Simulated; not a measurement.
# Structure of Sr₂RuO₄

Sr₂RuO₄, tetragonal, space group I4/mmm (No. 139), a = 3.807 Å and c = 12.585 Å. The picture shows the structure after relaxing cell and atoms with PBEsol with D3(BJ) dispersion.

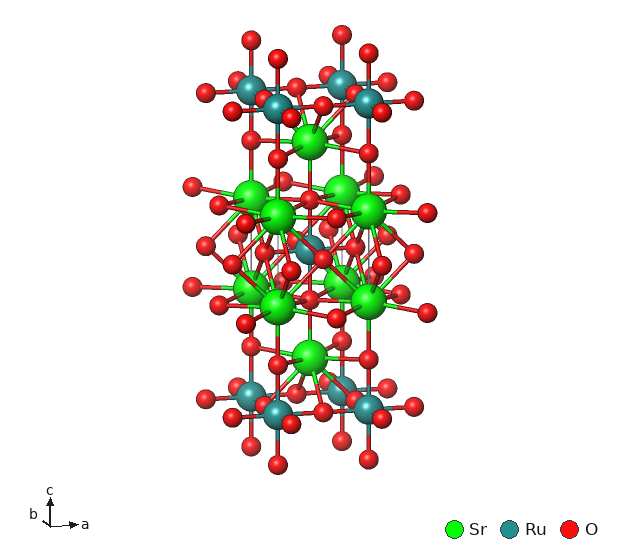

Atoms beyond the cell are drawn where they complete the neighbours of those inside.

**How many O atoms surround each Sr, and how far away?** Nine O, one at 2.38 Å and eight at 2.66–2.70 Å.

**How many O atoms surround each Ru, and how are they arranged?** Six O, at the corners of a distorted octahedron, four at 1.90 Å and two at 2.05 Å.

Run time: 12 s on 1 × NVIDIA GB200 (shared by up to 2 runs) with 16 threads of Arm Neoverse V2, shared host (cell relaxation, PBEsol+D3(BJ), Sr2RuO4, 7 atoms, k-mesh 16×16×16, cutoff 420 eV).
